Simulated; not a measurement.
# Charge state −1 of H_i (bond centre, by O) in NbPO5 (P4/n), part 3 of 3

Aim: the structure, spin and electronic states of H_i (bond centre, by O) in NbPO5 (P4/n) with charge −1. The model is a cell of 84 host atoms with 1 H put in.

Plane-wave PAW DFT, LDA; relaxation and single points of a defect supercell at fixed charge in a uniform background.

So far. Step 2 (Relaxation, LDA): After 100 cycles the residual stands at 0.52, against 0.46 at cycle 51 and a least value of 0.034. The cap of 100 cycles in the input ended the loop.

**4. Levels and charges at this geometry**

Level of this step: plane-wave PAW DFT, LDA; single point of a charged defect supercell on the structure relaxed with LDA.

The relaxed structure is kept and the sampling changed to a 2×2×2 shifted mesh. This run also reports how far each state near the gap is spread.

The sampling is now a 2×2×2 shifted mesh.

The input, qm1.point/input.yaml:

```yaml
crystal:
  checkpoint: "../qm1.relax_smeared.run"
  host: checkpoint
total_charge: -1
basis:
  ecutwfc: 420
  xc_grid: 2
hamiltonian:
  xc: lda
kpoints:
  mp_grid: { grid: [2, 2, 2], shift: [0.5, 0.5, 0.5] }
scf:
  occupations: { method: fermi_dirac, width: 0.01 }
  max_iter: 100
output:
  forces: true
  eigenvalues: true
  charged_corrections:
    epsilon: [4.27, 4.27, 4.29]
    static_epsilon: [14.26, 14.26, 9.26]
    defect_position: [0.25, 0.75, 0.671384]
  eigenstates: { localisation: true }
  populations: true
  band_densities: [{ bands: [v1, v1] }, { bands: [c1, c1] }]
  write_density: true
  write_potential: true
  volumetric_format: npy
checkpoint:
  write: "../qm1.point.run"
  compress: false
  write_wavefunctions: false
  write_every: 100000
```

On the command line:

```sh
dft run input.yaml --threads 4 --pin off --max-ram 6594MiB --backend cpu --events-out ev --progress --plain --runs-dir out
```

Numbers of over 12 decimals in the logs are rounded to 6 here.

Output:

```text
[...]
crystal.checkpoint: the structure is that of <dir>, a `relax` run, at its step 18: its result, under lda at a charge of -1 e; 85 atoms read, 0 with a starting moment; no density is read with it (checkpoint.read); crystal.structure_sha256 for this input is
[...]
Crystal: 85 atoms, lattice volume = 978.830 Å³
Basis set: ecut = 420 eV, 19123 PW (Γ), exchange–correlation on 128×128×160 points (8 copies of the dense FFT grid, shifted against one another)
Bands: 374, of which v1, the nominal top of the filled ones, is band 289 counted from 1 (288 counted from 0)
Symmetry: 1 space group operations
[...]
k-points: 4 of 8 (time reversal used)
[...]
SCF iter   1: F=—  HF=-95407.502006 eV  |F-HF|=—  |Δ(HF+E_count)|=         —  Δρ=2.51e-2  dr2=8.26e0  ethr=1.77e-3  ⟨swp⟩=6.0  Hψ=6390  notcnv=0  defer=249
[...]
SCF iter  16: F=-95405.797447 eV  HF=-95405.797447 eV  |F-HF|=1.63e-8  |Δ(HF+E_count)|=   6.24e-9  Δρ=1.37e-6  dr2=2.57e-8  ethr=1.73e-11  ⟨swp⟩=8.8  Hψ=8344  notcnv=0
SCF 1 converged in 16 iterations: F = -95405.797447 eV  dr2 = 2.57e-8
[...]
SCF converged after 16 iterations
Free energy (F): -95405.797447 eV
[...]
Internal energy: -95405.778305 eV  (E = F + TS)
E sigma→0 (E₀):  -95405.787876 eV
Entropy (-TS):   -0.019143 eV (-0.225 meV/atom)
Fermi energy:    9.224256 eV
[...]
--- Forces (eV/Å), atoms counted from 1 ---
  atom   1  Nb     0.00472283    -0.01523114    -0.05093438
  atom   2  Nb    -0.00675164    -0.00363433    -0.00556651
  [... 26 atoms left out ...]
  atom  29  Nb     0.08478908     0.02201048    -0.22905505
  [... 7 atoms left out ...]
  atom  37  O     -0.06816414    -0.02902811    -0.06205044
  [... 4 atoms left out ...]
  atom  42  O     -0.06958156    -0.01540164    -0.03915124
  [... 14 atoms left out ...]
  atom  57  Nb     0.02070808     0.00636369     0.17715448
  [... 7 atoms left out ...]
  atom  65  O      0.00822310     0.01441669    -0.16765426
  [... 11 atoms left out ...]
  atom  77  O      0.01583016     0.03010085     0.00325783
  [... 1 atom left out ...]
  atom  79  O     -0.02717564    -0.00869631     0.01426844
  [... 1 atom left out ...]
  atom  81  O     -0.00581478    -0.01026669     0.00503273
  [... 1 atom left out ...]
  atom  83  O      0.03328239     0.00416209     0.00953041
  [... 1 atom left out ...]
  atom  85  H     -0.02283980    -0.01252536     0.00359967
  max |Σ_I F_I| component: 1.14e-5 eV/Å
[...]
F Makov-Payne    = n/a  (the rows are of the electrons' constant alone; dft place-levels tells what screens the charge)
[...]
--- Band table (eV) ---
[...]
[... further k-points left out ...]
--- Löwdin populations: 85 sites ---
  site symbol       q [e]
     0     Nb     11.5855
     1     Nb     11.4894
  [... 26 atoms left out ...]
    28     Nb     11.5234
  [... 7 atoms left out ...]
    36      O      6.6960
  [... 4 atoms left out ...]
    41      O      6.7069
  [... 14 atoms left out ...]
    56     Nb     11.5434
  [... 7 atoms left out ...]
    64      O      6.5087
  [... 11 atoms left out ...]
    76      O      6.6984
  [... 1 atom left out ...]
    78      O      6.6872
  [... 1 atom left out ...]
    80      O      6.6860
  [... 1 atom left out ...]
    82      O      6.7029
  [... 1 atom left out ...]
    84      H      0.6342
  spilling = 0.010855 (of n_electrons = 578.000000)
--- Band densities, each state counted as filled ---
  window                                       electrons  max residual (eV)  cut levels
  bands: [v1, v1]                               2.000000             5.0e-9           0
  bands: [c1, c1]                               2.000000             6.9e-9           0
```

Run time: 3.1 min. Hardware: 4 threads of Arm Neoverse V2, shared host; peak memory 3.8 GiB.

Under LDA at a 2×2×2 shifted mesh the largest force component on this structure is 0.28 eV/Å, so it isn't at rest in these settings.

States next to the filling edge at the first k-point, on the run's own zero (eigenstates.tsv). The participation number counts the atoms that a state is spread over, of 85; bands count from 0.

```tsv
spin	band	energy (eV)	occupation	participation	largest share on	share
both	284	5.641	2.00	44.9	O21	0.04
both	285	5.671	2.00	50.6	O15	0.04
both	286	5.736	2.00	42.0	O25	0.04
both	287	5.792	2.00	39.7	O39	0.04
both	288	9.215	1.42	13.8	Nb1	0.18
both	289	9.237	0.43	8.6	Nb1	0.24
both	290	9.357	0.00	21.4	Nb30	0.11
both	291	9.405	0.00	13.2	Nb58	0.19
both	292	9.420	0.00	17.8	Nb30	0.16
both	293	9.453	0.00	16.0	Nb29	0.17
both	294	9.455	0.00	19.8	Nb32	0.11
```

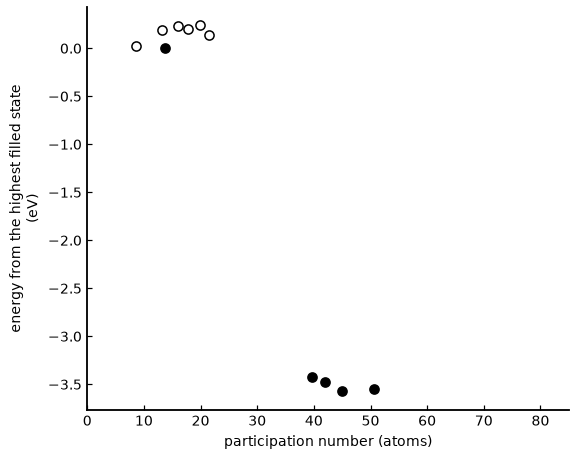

States next to the filling edge at the first k-point: energy against spread. Filled marks are occupied, open marks empty.

Löwdin populations of the atoms near the centre, and their excess over far atoms of the same element, which can also hold differences between inequivalent host sites (the log counts sites from 0):

```tsv
atom	distance from the centre (Å)	electrons	excess
O37	0.95	6.696	0.056
Nb57	1.17	11.543	0.041
H85	1.53	0.634	-
O83	2.25	6.703	0.063
O77	2.26	6.698	0.058
O79	2.26	6.687	0.047
O81	2.26	6.686	0.046
O65	3.05	6.509	-0.132
```

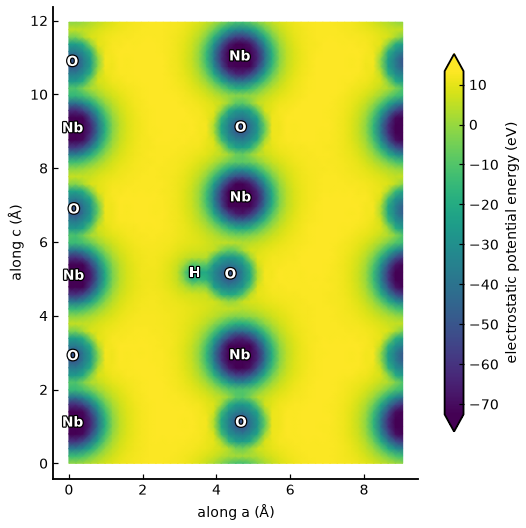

Electrostatic potential energy in the ac plane at fractional y = 0.750, through the centre, with atoms of Nb and O and H within 0.45 Å of it. With pseudopotentials it is smooth inside the atoms' cores, unlike the true potential.

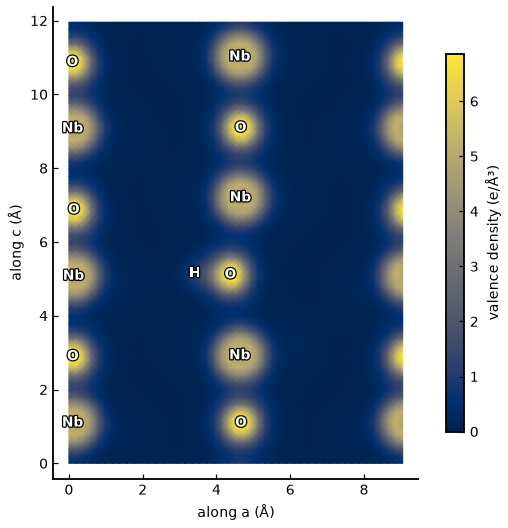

Valence density in the ac plane at fractional y = 0.750, through the centre, with atoms of Nb and O and H within 0.45 Å of it. It is the smooth field of the valence electrons, not physical close to the nuclei.

From the caveats of place-levels on the LDA run of this state at a 2×2×2 shifted mesh, each cut to its opening words:

- charge −1: how wide its charge is, is not read beside other atoms or cores, and a band state would take no correction
- charge −1: a band-filling correction moves a carrier to the host's band edge, which changes its energy by -0.049 eV
- charge −1: its alignment with the host at atomic sites is doubtful: the mean over the far sites moves by -0.0561 eV from their farther parts to their nearer, more than [...]
- charge −1: its sublattices stand up to 0.0521 Å off the host's, which by the two runs' forces adds about +0.03 eV to its energy against the host's, and moves the band [...]

**5. Results**

* charge: −1
* total moment: none, the run has no spin polarisation
* energy gained in the first finished relaxation of this state as set up: 36.79 eV, from the start as set up
* largest displacement from the places given at the start: 1.54 Å
* neighbours of H85: O 0.99, O 1.94, O 2.34, Nb 2.43, O 2.46, P 2.52, Nb 2.54, O 2.56 Å
* states at the filling edge: filled in part

**Reading.** At charge −1 the cell relaxes by 36.79 eV from its start (a figure that depends in part on that start) in its first finished relaxation; after the last one (LDA) atoms stand up to 1.54 Å from the places given at the start. place-levels (LDA) holds charge −1 at 0 μB, and puts (0/−1) at 3.37 eV (with band filling) above the valence top, with a gap of 3.34 eV. The energy fell by 36.791 eV from the randomly displaced start; against the sites as typed, H85 ends farthest off, by 1.54 Å, once the mean shift is taken out. H85 ends 1.53 Å from where it was put, so the defect's name tells the start alone. Under LDA at a 2×2×2 shifted mesh, some levels at the filling edge are filled in part, under a smearing of 0.01 eV. Under LDA at a 2×2×2 shifted mesh, the place-levels run that reads this state adds a band-filling term of -0.05 eV, which it does where it finds carriers beyond a band edge of the host. Fixed occupations did not converge here, and a width of 0.01 eV did. Filled and empty levels lie under 1 eV apart, and no spin-polarised run was made, so a triplet could lie lower. Keep in mind: LDA makes the gap too small and tends to spread out bound carriers; force components of up to 0.28 eV/Å remain in a run at the final settings.

[Logs are printed without paths, hosts, clocks, repeated set-up lines and the standing remarks that a program may print on its own settings, such as how far it seeks lower states.]

[Hosts, paths, dates, database ids (printed as entryN), source tags and the programs' standing remarks are cut or masked in the printed files.]

[A defect's name tells the site on which it was built; relaxed atoms can leave that site.]

[For some hosts the program warned that the k-mesh of the response run may be too coarse for force constants and the static dielectric constant; such warnings are not shown here.]
